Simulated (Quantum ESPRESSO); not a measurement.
# Band structure of HfS₂

HfS₂ in the trigonal space group P3̄m1; a = 3.635 Å and c = 5.850 Å. These bands were taken from a PBE calculation by Quantum ESPRESSO (a plane-wave cutoff of 680 eV). Dots are the computed points. Zero is the top of the valence band.

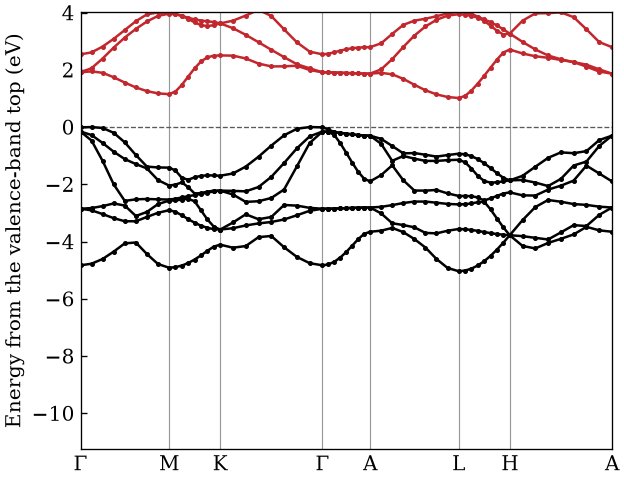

Along this path the valence-band top lies between Γ and K (about 13 % of the way from Γ) and the conduction-band bottom at L. That makes an indirect gap of 1.02 eV. Vertical transitions start at 1.92 eV, at Γ. Another maximum, between Γ and M (about 12 % of the way from Γ), lies only 1 meV lower. The top valence bands (6 of them) reach down to −5.0 eV. Gaps from PBE tend to fall short of measured ones, often by a third or more. No spin–orbit coupling is included, which for Hf changes the bands noticeably.

```
point  highest filled (eV)  lowest empty (eV)  difference (eV)
    Γ                −0.01               1.91             1.92
    M                −1.42               1.15             2.57
    K                −1.70               2.50             4.20
    A                −0.30               1.87             2.17
    L                −0.93               1.02             1.95
    H                −1.86               2.71             4.57
```

Measured cost of this study's runs, whether or not they are used above (Quantum ESPRESSO's pw.x, PBE, HfS2, 3 atoms, cutoff 50 Ry), all on 4 MPI ranks of Arm Neoverse V1, shared host:

| run | k-mesh | wall time |
| --- | --- | --- |
| SCF | 6×6×4 | 5.8 s |
| bands at fixed density | – | 5.7 s |

Each time is that of one step. Some steps read the files of earlier runs, which need not all be listed here.

[This study's Quantum ESPRESSO runs used version 7.5.]
